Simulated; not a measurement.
**B2H4O2S: a spread of methods and bases**

Aim: run B2H4O2S under a spread of inputs, and see what each costs and gives.

Method: the settings change from run to run; program: unnamed code, Gaussian basis.

### 1 The geometry

The geometry comes from an earlier relaxation with PBE0-D4 in a triple-zeta def2 set; it is a stationary point, not always the lowest conformer.

SMILES `OB(O)BS`, 9 atoms, charge 0, spin multiplicity 1.

Atoms are counted from 1 here; the program's logs count them from 0.

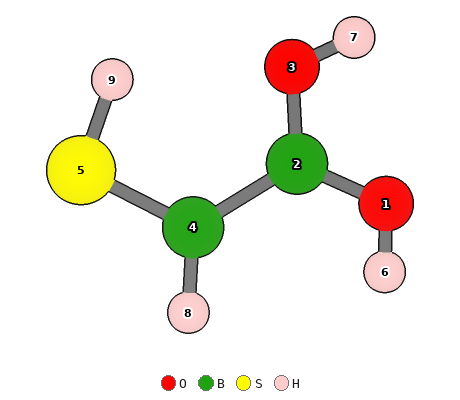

The structure; oxygen red, boron green, sulfur yellow, hydrogen pink; atoms are numbered from 1 in the order of the file.

### 2 B97M-V/def2-TZVP

Set apart from the defaults: multiplicity 3.

File in.yaml:

```yaml
crystal:
  periodic: [false, false, false]
  atoms:
    - {symbol: O, position_ang: [0.840192, 1.465950, 0.875532]}
    - {symbol: B, position_ang: [0.348147, 0.275360, 0.413967]}
    - {symbol: O, position_ang: [0.700917, -0.849418, 1.098741]}
    - {symbol: B, position_ang: [-0.668250, 0.123251, -0.952865]}
    - {symbol: S, position_ang: [-1.254014, -1.450919, -1.484000]}
    - {symbol: H, position_ang: [0.555043, 2.215845, 0.350475]}
    - {symbol: H, position_ang: [1.273252, -0.658732, 1.849486]}
    - {symbol: H, position_ang: [-1.046859, 1.036321, -1.630295]}
    - {symbol: H, position_ang: [-0.659927, -2.204058, -0.538242]}
basis:
  gaussian: {orbitals: def2-TZVP}
magnetization: {spin_polarized: true, initial_magnetization: 2}
hamiltonian: {xc: {name: B97M-V}}
```

Launch:

```bash
dft run in.yaml --threads 2 --pin off --events-out ev --progress --plain --max-ram 4352MiB
```

What it wrote:

```text
Functional definition: B97M-V
  name "B97M-V"
  cite "Mardirossian & Head-Gordon, J. Chem. Phys. 142, 074111 (2015) doi:10.1063/1.4907719"
  cite "Becke, J. Chem. Phys. 107, 8554 (1997) doi:10.1063/1.475007"
  cite "Vydrov & Van Voorhis, J. Chem. Phys. 133, 244103 (2010) doi:10.1063/1.3521275"
  # Of w^i u^j: cxij and so on, Table III.
  parameter cx00 = 1.000
  parameter cx01 = 1.308
  parameter cx02 = 1.901
  parameter cx10 = 0.416
  parameter cx11 = 3.070
  parameter css00 = 1.000
  parameter css02 = -1.855
  parameter css10 = -5.668
  parameter css32 = -20.497
  parameter css42 = -20.364
  parameter cos00 = 1.000
  parameter cos01 = 1.573
  parameter cos03 = -6.298
  parameter cos10 = 2.535
  parameter cos32 = -6.427
  parameter b = 6.0
  parameter c = 0.01
  gx(w, u) = cx00 + cx01*u + cx02*u^2 + (cx10 + cx11*u)*w
  gss(w, u) = css00 + css02*u^2 + css10*w + (css32*w^3 + css42*w^4)*u^2
  gos(w, u) = cos00 + cos01*u + cos03*u^3 + cos10*w + cos32*w^3*u^2
  exchange = spin_sum(e_x_unif_s*gx(b97_w, b97_u_x))
  correlation = spin_sum(e_c_pw_mod_same_spin*gss(b97_w, b97_u_same))
      + integral(e_c_pw_mod_opposite_spin*gos(b97_w_opposite, b97_u_opposite)) + vv10(b, c)
1077 factors; their error is unknown
mean field evaluation 1: about -16333.5326 eV, gradient 5.4e1 eV
mean field evaluation 2: about -16224.0477 eV, gradient 1.4e2 eV
mean field evaluation 4: about -16342.3586 eV, gradient 2.4e1 eV
mean field evaluation 8: about -16345.7291 eV, gradient 6.4e-1 eV
mean field evaluation 16: about -16345.7243 eV, gradient 7.0e-3 eV
mean field evaluation 32: about -16345.7243 eV, gradient 4.8e-5 eV
mean field -16345.72433307 eV, -600.6942897104 hartree, gradient 6.9e-6 eV, S^2 2.006072; 5 other end points of the search recorded, 0 dependent functions left out
reference -16345.72439392 eV, -600.6942919468 hartree; 24, 22 occupied and 161, 163 virtual orbitals, 1077 factors
Total energy: -16345.72439392 eV, -600.6942919468 hartree
```

Run time: 52 s. Hardware: 2 threads of Arm Neoverse V2, shared host; peak memory 0.63 GiB.

⟨S²⟩ 2.006.

### 3 HSE06/cc-pVTZ

Options: unrestricted orbitals, density fitting with def2-universal-jkfit, D3(BJ) with three-body dispersion, the search for lower states set to off.

in.yaml: that of step 2 with these lines changed.

```diff
@@ -13,4 +13,6 @@
 basis:
-  gaussian: {orbitals: def2-TZVP}
-magnetization: {spin_polarized: true, initial_magnetization: 2}
-hamiltonian: {xc: {name: B97M-V}}
+  gaussian: {orbitals: cc-pVTZ, fitting: {mean_field: def2-universal-jkfit}}
+magnetization: {spin_polarized: true, initial_magnetization: 0}
+hamiltonian: {xc: {name: HSE06}, dispersion: d3bjatm}
+scf: {lower_state_search: off}
+output: {forces: true}
```

Launched as before.

What it wrote:

```text
Functional definition: HSE06
  name "HSE06"
  cite "Heyd, Scuseria & Ernzerhof, J. Chem. Phys. 118, 8207 (2003) doi:10.1063/1.1564060"
  cite "Krukau, Vydrov, Izmaylov & Scuseria, J. Chem. Phys. 125, 224106 (2006) doi:10.1063/1.2404663"
  cite "Heyd & Scuseria, J. Chem. Phys. 120, 7274 (2004) doi:10.1063/1.1668634"
  cite "Ernzerhof & Perdew, J. Chem. Phys. 109, 3313 (1998) doi:10.1063/1.476928"
  cite "Perdew, Burke & Ernzerhof, Phys. Rev. Lett. 77, 3865 (1996) doi:10.1103/PhysRevLett.77.3865"
  parent pbe
  parameter a = 0.25
  parameter omega = 0.11/bohr
  # The whole range is PBE's own exchange, as in plane waves. The composition of these papers is wPBEh.
  exchange = pbe_x - a*pbe_x_sr(omega) + a*exact_x_sr(omega)
  correlation = pbe_c
these checks for a lower state are left out or cut short: stability, starts, cluster_reference, orbital_swaps, neighbouring_geometries, increment
504 factors; integrals over basis functions are off by at most 1.0e0 eV
504 factors; integrals over basis functions are off by at most 1.8e-7 eV
mean field evaluation 1: about -16334.5414 eV, gradient 4.7e1 eV
mean field evaluation 2: about -16324.7541 eV, gradient 6.9e1 eV
mean field evaluation 4: about -16342.4227 eV, gradient 2.7e0 eV
mean field evaluation 8: about -16342.4700 eV, gradient 3.8e-2 eV
mean field evaluation 16: about -16342.4700 eV, gradient 1.1e-6 eV
mean field -16342.47001903 eV, -600.5746958752 hartree, gradient 1.1e-6 eV, S^2 0.000000; 0 other end points of the search recorded, 0 dependent functions left out
the calculation of the forces begins
reference -16342.47005829 eV, -600.5746973180 hartree; 23, 23 occupied and 187, 187 virtual orbitals, 504 factors
Total energy: -16342.58783123 eV, -600.5790253937 hartree
Atom 0 at     0.840192     1.465950     0.875532 Å, force    -0.013266     0.067111    -0.030399 eV/Å
Atom 1 at     0.348147     0.275360     0.413967 Å, force     0.007923     0.021162     0.007364 eV/Å
Atom 2 at     0.700917    -0.849418     1.098741 Å, force     0.030593    -0.011539     0.044270 eV/Å
Atom 3 at    -0.668250     0.123251    -0.952865 Å, force     0.036040     0.104575     0.030249 eV/Å
Atom 4 at    -1.254014    -1.450919    -1.484000 Å, force    -0.064406    -0.060727    -0.077230 eV/Å
Atom 5 at     0.555043     2.215845     0.350475 Å, force     0.013616    -0.066646     0.030997 eV/Å
Atom 6 at     1.273252    -0.658732     1.849486 Å, force    -0.042812    -0.004681    -0.058078 eV/Å
Atom 7 at    -1.046859     1.036321    -1.630295 Å, force     0.004960    -0.016477     0.009767 eV/Å
Atom 8 at    -0.659927    -2.204058    -0.538242 Å, force     0.027352    -0.032777     0.043060 eV/Å
Dipole moment:     0.135342     0.179015     0.153190 e Å
Checks for a lower state left out: stability, starts, cluster_reference, orbital_swaps, neighbouring_geometries, increment
```

It took 3.6 s on 2 threads of Arm Neoverse V2, shared host; peak memory 0.47 GiB.

Largest force 0.117 eV/Å, dipole 1.31 D, ⟨S²⟩ 0.000.

### 4 LC-wPBE/x2c-TZVPPall

This run has multiplicity 3, atoms shaken by 0.15 Å, the search for lower states set to off.

File in.yaml:

```yaml
crystal:
  periodic: [false, false, false]
  atoms:
    - {symbol: O, position_ang: [0.891647, 1.297447, 0.926914]}
    - {symbol: B, position_ang: [0.328384, 0.383227, 0.223708]}
    - {symbol: O, position_ang: [0.814475, -0.984575, 1.109124]}
    - {symbol: B, position_ang: [-0.756322, 0.080938, -1.117508]}
    - {symbol: S, position_ang: [-1.043627, -1.424819, -1.715121]}
    - {symbol: H, position_ang: [0.511096, 2.282851, 0.340211]}
    - {symbol: H, position_ang: [1.217669, -0.626840, 1.825303]}
    - {symbol: H, position_ang: [-0.921827, 1.156084, -1.850676]}
    - {symbol: H, position_ang: [-0.475621, -2.402752, -0.497078]}
basis:
  gaussian: {orbitals: x2c-TZVPPall}
magnetization: {spin_polarized: true, initial_magnetization: 2}
hamiltonian: {xc: {name: LC-wPBE}}
scf: {lower_state_search: off}
```

Launched as before.

What it wrote:

```text
Functional definition: LC-wPBE
  name "LC-wPBE"
  cite "Vydrov & Scuseria, J. Chem. Phys. 125, 234109 (2006) doi:10.1063/1.2409292"
  cite "Heyd & Scuseria, J. Chem. Phys. 120, 7274 (2004) doi:10.1063/1.1668634"
  cite "Ernzerhof & Perdew, J. Chem. Phys. 109, 3313 (1998) doi:10.1063/1.476928"
  cite "Perdew, Burke & Ernzerhof, Phys. Rev. Lett. 77, 3865 (1996) doi:10.1103/PhysRevLett.77.3865"
  parent pbe
  parameter omega = 0.4/bohr
  exchange = pbe_x_sr(omega) + exact_x_lr(omega)
  correlation = pbe_c
these checks for a lower state are left out or cut short: stability, starts, cluster_reference, orbital_swaps, neighbouring_geometries, increment
1170 factors; their error is unknown
377 factors; integrals over basis functions are off by at most 2.9e-5 eV
mean field evaluation 1: about -16363.4214 eV, gradient 4.6e1 eV
mean field evaluation 2: about -16358.0916 eV, gradient 6.2e1 eV
mean field evaluation 4: about -16371.4887 eV, gradient 3.3e0 eV
mean field evaluation 8: about -16371.5893 eV, gradient 1.9e-1 eV
mean field evaluation 16: about -16371.5713 eV, gradient 1.4e-2 eV
mean field evaluation 32: about -16371.5714 eV, gradient 3.4e-5 eV
mean field -16371.57135712 eV, -601.6441503246 hartree, gradient 9.0e-6 eV, S^2 2.016387; 0 other end points of the search recorded, 0 dependent functions left out
reference -16371.57135713 eV, -601.6441503249 hartree; 24, 22 occupied and 198, 200 virtual orbitals, 1170 factors
Total energy: -16371.57135713 eV, -601.6441503249 hartree
Relativity: scalar
Checks for a lower state left out: stability, starts, cluster_reference, orbital_swaps, neighbouring_geometries, increment
```

Wall time 4.6 s (2 threads of Arm Neoverse V2, shared host); peak memory 0.37 GiB.

⟨S²⟩ 2.016.

### 5 RPBE/cc-pVTZ

Set apart from the defaults: coordinates scaled by 1.12.

File in.yaml:

```yaml
crystal:
  periodic: [false, false, false]
  atoms:
    - {symbol: O, position_ang: [0.941015, 1.641864, 0.980596]}
    - {symbol: B, position_ang: [0.389924, 0.308404, 0.463643]}
    - {symbol: O, position_ang: [0.785027, -0.951348, 1.230590]}
    - {symbol: B, position_ang: [-0.748440, 0.138041, -1.067209]}
    - {symbol: S, position_ang: [-1.404496, -1.625029, -1.662080]}
    - {symbol: H, position_ang: [0.621649, 2.481747, 0.392533]}
    - {symbol: H, position_ang: [1.426042, -0.737780, 2.071425]}
    - {symbol: H, position_ang: [-1.172482, 1.160680, -1.825931]}
    - {symbol: H, position_ang: [-0.739118, -2.468545, -0.602831]}
basis:
  gaussian: {orbitals: cc-pVTZ}
hamiltonian: {xc: {name: RPBE}}
output: {forces: true}
```

Launched as before.

What it wrote:

```text
Functional definition: RPBE
  name "RPBE"
  cite "Hammer, Hansen & Nørskov, Phys. Rev. B 59, 7413 (1999) doi:10.1103/PhysRevB.59.7413"
  cite "Perdew, Burke & Ernzerhof, Phys. Rev. Lett. 77, 3865 (1996) doi:10.1103/PhysRevLett.77.3865"
  parameter kappa = 0.804
  parameter beta = 0.06672455060314922
  exchange = rpbe_x(kappa = kappa, mu = beta*pi^2/3)
  correlation = pbe_c(beta = beta)
1266 factors; their error is unknown
mean field evaluation 1: about -16340.9924 eV, gradient 7.1e1 eV
mean field evaluation 2: about -16231.9688 eV, gradient 1.9e2 eV
mean field evaluation 4: about -16348.4004 eV, gradient 2.4e1 eV
mean field evaluation 8: about -16349.9021 eV, gradient 5.0e-1 eV
mean field evaluation 16: about -16349.8639 eV, gradient 8.0e-3 eV
mean field -16349.86391618 eV, -600.8464165838 hartree, gradient 2.0e-5 eV, S^2 0.000000; 0 other end points of the search recorded, 0 dependent functions left out
the calculation of the forces begins
reference -16349.86395800 eV, -600.8464181208 hartree; 23, 23 occupied and 187, 187 virtual orbitals, 1266 factors
Total energy: -16349.86395800 eV, -600.8464181208 hartree
Atom 0 at     0.941015     1.641864     0.980596 Å, force    -2.104129    -0.610402    -2.775381 eV/Å
Atom 1 at     0.389924     0.308404     0.463643 Å, force     0.991154     0.131150     1.334163 eV/Å
Atom 2 at     0.785027    -0.951348     1.230590 Å, force     0.946665     3.693831     0.638155 eV/Å
Atom 3 at    -0.748440     0.138041    -1.067209 Å, force    -0.124921    -0.503495    -0.086341 eV/Å
Atom 4 at    -1.404496    -1.625029    -1.662080 Å, force     1.886673     0.963777     2.422589 eV/Å
Atom 5 at     0.621649     2.481747     0.392533 Å, force     0.869636    -3.036374     1.735597 eV/Å
Atom 6 at     1.426042    -0.737780     2.071425 Å, force    -2.111122    -0.359118    -2.830850 eV/Å
Atom 7 at    -1.172482     1.160680    -1.825931 Å, force     0.695485    -1.786710     1.263494 eV/Å
Atom 8 at    -0.739118    -2.468545    -0.602831 Å, force    -1.049440     1.507342    -1.701426 eV/Å
Dipole moment:     0.118181     0.201957     0.125676 e Å
```

Run time: 2.4 s. Hardware: 2 threads of Arm Neoverse V2, shared host.

Largest force 3.866 eV/Å, dipole 1.28 D.

### 6 LC-wPBE/cc-pVTZ

Set apart from the defaults: unrestricted orbitals.

File in.yaml:

```yaml
crystal:
  periodic: [false, false, false]
  atoms:
    - {symbol: O, position_ang: [0.840192, 1.465950, 0.875532]}
    - {symbol: B, position_ang: [0.348147, 0.275360, 0.413967]}
    - {symbol: O, position_ang: [0.700917, -0.849418, 1.098741]}
    - {symbol: B, position_ang: [-0.668250, 0.123251, -0.952865]}
    - {symbol: S, position_ang: [-1.254014, -1.450919, -1.484000]}
    - {symbol: H, position_ang: [0.555043, 2.215845, 0.350475]}
    - {symbol: H, position_ang: [1.273252, -0.658732, 1.849486]}
    - {symbol: H, position_ang: [-1.046859, 1.036321, -1.630295]}
    - {symbol: H, position_ang: [-0.659927, -2.204058, -0.538242]}
basis:
  gaussian: {orbitals: cc-pVTZ}
magnetization: {spin_polarized: true, initial_magnetization: 0}
hamiltonian: {xc: {name: LC-wPBE}}
output: {forces: true}
```

The command is unchanged.

What it wrote:

```text
Functional definition: LC-wPBE
  name "LC-wPBE"
  cite "Vydrov & Scuseria, J. Chem. Phys. 125, 234109 (2006) doi:10.1063/1.2409292"
  cite "Heyd & Scuseria, J. Chem. Phys. 120, 7274 (2004) doi:10.1063/1.1668634"
  cite "Ernzerhof & Perdew, J. Chem. Phys. 109, 3313 (1998) doi:10.1063/1.476928"
  cite "Perdew, Burke & Ernzerhof, Phys. Rev. Lett. 77, 3865 (1996) doi:10.1103/PhysRevLett.77.3865"
  parent pbe
  parameter omega = 0.4/bohr
  exchange = pbe_x_sr(omega) + exact_x_lr(omega)
  correlation = pbe_c
1266 factors; their error is unknown
377 factors; integrals over basis functions are off by at most 2.3e-5 eV
mean field evaluation 1: about -16340.5908 eV, gradient 4.2e1 eV
mean field evaluation 2: about -16341.0469 eV, gradient 4.3e1 eV
mean field evaluation 4: about -16346.3412 eV, gradient 9.1e-1 eV
mean field evaluation 8: about -16346.3460 eV, gradient 3.6e-2 eV
mean field evaluation 16: about -16346.3059 eV, gradient 7.4e-5 eV
mean field -16346.30589414 eV, -600.7156616856 hartree, gradient 7.5e-5 eV, S^2 0.000000; 0 other end points of the search recorded, 0 dependent functions left out
the calculation of the forces begins
reference -16346.30589415 eV, -600.7156616859 hartree; 23, 23 occupied and 187, 187 virtual orbitals, 1266 factors
Total energy: -16346.30589415 eV, -600.7156616859 hartree
Atom 0 at     0.840192     1.465950     0.875532 Å, force    -0.023031     0.059231    -0.042294 eV/Å
Atom 1 at     0.348147     0.275360     0.413967 Å, force    -0.004317     0.001357    -0.005972 eV/Å
Atom 2 at     0.700917    -0.849418     1.098741 Å, force     0.052180    -0.017167     0.074868 eV/Å
Atom 3 at    -0.668250     0.123251    -0.952865 Å, force    -0.080544    -0.060830    -0.101328 eV/Å
Atom 4 at    -1.254014    -1.450919    -1.484000 Å, force     0.103517     0.023942     0.138636 eV/Å
Atom 5 at     0.555043     2.215845     0.350475 Å, force     0.019730    -0.035391     0.033783 eV/Å
Atom 6 at     1.273252    -0.658732     1.849486 Å, force    -0.044632    -0.014383    -0.058794 eV/Å
Atom 7 at    -1.046859     1.036321    -1.630295 Å, force     0.034219    -0.032944     0.052847 eV/Å
Atom 8 at    -0.659927    -2.204058    -0.538242 Å, force    -0.057121     0.076184    -0.091744 eV/Å
Dipole moment:     0.146771     0.205420     0.164272 e Å
```

It took 5.5 s on 2 threads of Arm Neoverse V2, shared host; peak memory 0.41 GiB.

Largest force 0.175 eV/Å, dipole 1.45 D, ⟨S²⟩ 0.000.

### 7 CAM-B3LYP/pcseg-2

Set apart from the defaults: atoms shaken by 0.08 Å, density fitting with cc-pVTZ-jkfit, D4 dispersion, high accuracy.

File in.yaml:

```yaml
crystal:
  periodic: [false, false, false]
  atoms:
    - {symbol: O, position_ang: [0.902979, 1.391242, 0.959935]}
    - {symbol: B, position_ang: [0.501624, 0.157941, 0.409757]}
    - {symbol: O, position_ang: [0.742934, -0.854320, 1.120735]}
    - {symbol: B, position_ang: [-0.620522, 0.217504, -0.981229]}
    - {symbol: S, position_ang: [-1.206600, -1.448003, -1.566911]}
    - {symbol: H, position_ang: [0.509517, 2.100077, 0.452380]}
    - {symbol: H, position_ang: [1.167136, -0.733655, 1.934085]}
    - {symbol: H, position_ang: [-0.952976, 1.086137, -1.496904]}
    - {symbol: H, position_ang: [-0.665091, -2.256913, -0.444232]}
basis:
  gaussian: {orbitals: pcseg-2, fitting: {mean_field: cc-pVTZ-jkfit}}
hamiltonian: {xc: {name: CAM-B3LYP}, dispersion: d4}
accuracy: high
output: {forces: true}
```

Launched as before.

What it wrote:

```text
Functional definition: CAM-B3LYP
  name "CAM-B3LYP"
  cite "Yanai, Tew & Handy, Chem. Phys. Lett. 393, 51 (2004) doi:10.1016/j.cplett.2004.06.011"
  cite "Iikura, Tsuneda, Yanai & Hirao, J. Chem. Phys. 115, 3540 (2001) doi:10.1063/1.1383587"
  cite "Becke, Phys. Rev. A 38, 3098 (1988) doi:10.1103/PhysRevA.38.3098"
  cite "Lee, Yang & Parr, Phys. Rev. B 37, 785 (1988) doi:10.1103/PhysRevB.37.785"
  cite "Vosko, Wilk & Nusair, Can. J. Phys. 58, 1200 (1980) doi:10.1139/p80-159"
  parameter alpha = 0.19
  parameter beta = 0.46
  parameter omega = 0.33/bohr
  parameter ac = 0.81
  # Exact exchange under (alpha + beta erf(omega r))/r, Becke's under what is left of 1/r.
  exchange = (1 - alpha - beta)*b88_x + beta*b88_x_sr(omega) + alpha*exact_x + beta*exact_x_lr(omega)
  correlation = (1 - ac)*vwn5_c + ac*lyp_c
557 factors; integrals over basis functions are off by at most 9.1e-1 eV
557 factors; integrals over basis functions are off by at most 9.7e-6 eV
mean field evaluation 1: about -16342.8866 eV, gradient 6.8e1 eV
mean field evaluation 2: about -16339.6686 eV, gradient 8.2e1 eV
mean field evaluation 4: about -16350.4529 eV, gradient 3.2e0 eV
mean field evaluation 8: about -16350.4735 eV, gradient 6.4e-2 eV
mean field evaluation 16: about -16350.4735 eV, gradient 1.3e-5 eV
mean field -16350.47354995 eV, -600.8688202117 hartree, gradient 7.5e-8 eV, S^2 0.000000; 0 other end points of the search recorded, 0 dependent functions left out
the calculation of the forces begins
reference -16350.47357026 eV, -600.8688209579 hartree; 23, 23 occupied and 187, 187 virtual orbitals, 557 factors
Total energy: -16350.62221740 eV, -600.8742836396 hartree
Atom 0 at     0.902979     1.391242     0.959935 Å, force    -0.191441    -0.631952    -0.641281 eV/Å
Atom 1 at     0.501624     0.157941     0.409757 Å, force    -2.030094     5.485335    -2.137724 eV/Å
Atom 2 at     0.742934    -0.854320     1.120735 Å, force     0.014176    -4.822202     0.386199 eV/Å
Atom 3 at    -0.620522     0.217504    -0.981229 Å, force     1.981525    -5.604887     2.396192 eV/Å
Atom 4 at    -1.206600    -1.448003    -1.566911 Å, force     1.119757     0.179523     2.383458 eV/Å
Atom 5 at     0.509517     2.100077     0.452380 Å, force     0.214805     0.243093     0.054915 eV/Å
Atom 6 at     1.167136    -0.733655     1.934085 Å, force     1.025468     0.377972     1.740343 eV/Å
Atom 7 at    -0.952976     1.086137    -1.496904 Å, force    -1.321719     3.274813    -2.111550 eV/Å
Atom 8 at    -0.665091    -2.256913    -0.444232 Å, force    -0.812476     1.498304    -2.070552 eV/Å
Dipole moment:     0.094897     0.127027     0.197466 e Å
```

Run time: 6.5 s. Hardware: 2 threads of Arm Neoverse V2, shared host; peak memory 0.5 GiB.

Largest force 6.410 eV/Å, dipole 1.22 D.

(Continued in part 2 of 2.)
